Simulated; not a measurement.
# Run report: SnNH₂Te (charge +1), single-point calculation

The run: single-point calculation of SnNH₂Te, charge +1. Method and program: RKS r2SCAN-D4/def2-TZVPP.

The geometry comes from this level: PBE0-D4/def2-TZVP.

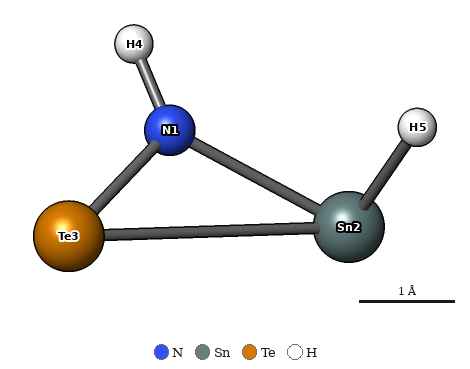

Fig. 1: The structure as given in the input (ball-and-stick view, seen at a tilt; atoms are numbered from 1 in the order of the input). Sticks mark near contacts.

### Results in brief

```tsv
quantity	value
outcome	converged
total energy	−14643.8020 eV
mean-field energy	−14643.7748 eV
dispersion energy	−0.0271 eV
SCF solution under orbital rotations	stable
hardware	2 threads of Arm Neoverse V2, 95 GiB of memory available, shared host
wall time	7 s (CPU time 13 s)
peak memory	0.21 GiB
```

### The input
```yaml
crystal:
  periodic: [false, false, false]
  atoms:
    - {symbol: N, position_ang: [-0.396976, -0.573357, -0.051935]}
    - {symbol: Sn, position_ang: [0.847865, 0.924297, -1.073689]}
    - {symbol: Te, position_ang: [0.708944, -1.657499, 1.053583]}
    - {symbol: H, position_ang: [-1.398230, -0.770736, -0.049626]}
    - {symbol: H, position_ang: [0.238398, 2.077295, 0.121667]}
basis:
  gaussian: {orbitals: def2-TZVPP}
total_charge: 1
hamiltonian: {xc: r2scan, dispersion: d4}
```

Launched with:
```bash
dft run in.yaml --threads 2 --pin off --events-out ev --progress --plain --max-ram 4352MiB
```

### Log
```
Functional definition: r2SCAN
  name "r2SCAN"
  cite "Furness, Kaplan, Ning, Perdew & Sun, J. Phys. Chem. Lett. 11, 8208 (2020) doi:10.1021/acs.jpclett.0c02405"
  cite "Furness, Kaplan, Ning, Perdew & Sun, J. Phys. Chem. Lett. 11, 9248 (2020) doi:10.1021/acs.jpclett.0c03077"
  parent r2scan
  parameter k0 = 0.174
  parameter k1 = 0.065
  parameter a1 = 4.9479
  exchange = r2scan_x(k0 = k0, k1 = k1, a1 = a1)
  correlation = r2scan_c
1047 factors; their error is unknown
mean field evaluation 1: about -14616.7441 eV, gradient 1.1e2 eV
mean field evaluation 2: about -14468.1176 eV, gradient 2.0e2 eV
mean field evaluation 4: about -14596.6926 eV, gradient 9.1e1 eV
mean field evaluation 8: about -14643.8991 eV, gradient 1.4e0 eV
mean field evaluation 16: about -14643.7748 eV, gradient 4.6e-2 eV
mean field evaluation 32: about -14642.4711 eV, gradient 6.9e0 eV
mean field -14643.77481809 eV, -538.1487986578 hartree, gradient 6.4e-5 eV, S^2 0.000000; 2 other end points of the search recorded, 0 dependent functions left out
reference -14643.77483096 eV, -538.1487991306 hartree; 27, 27 occupied and 132, 132 virtual orbitals, 1047 factors
Total energy: -14643.80196138 eV, -538.1497961553 hartree
```
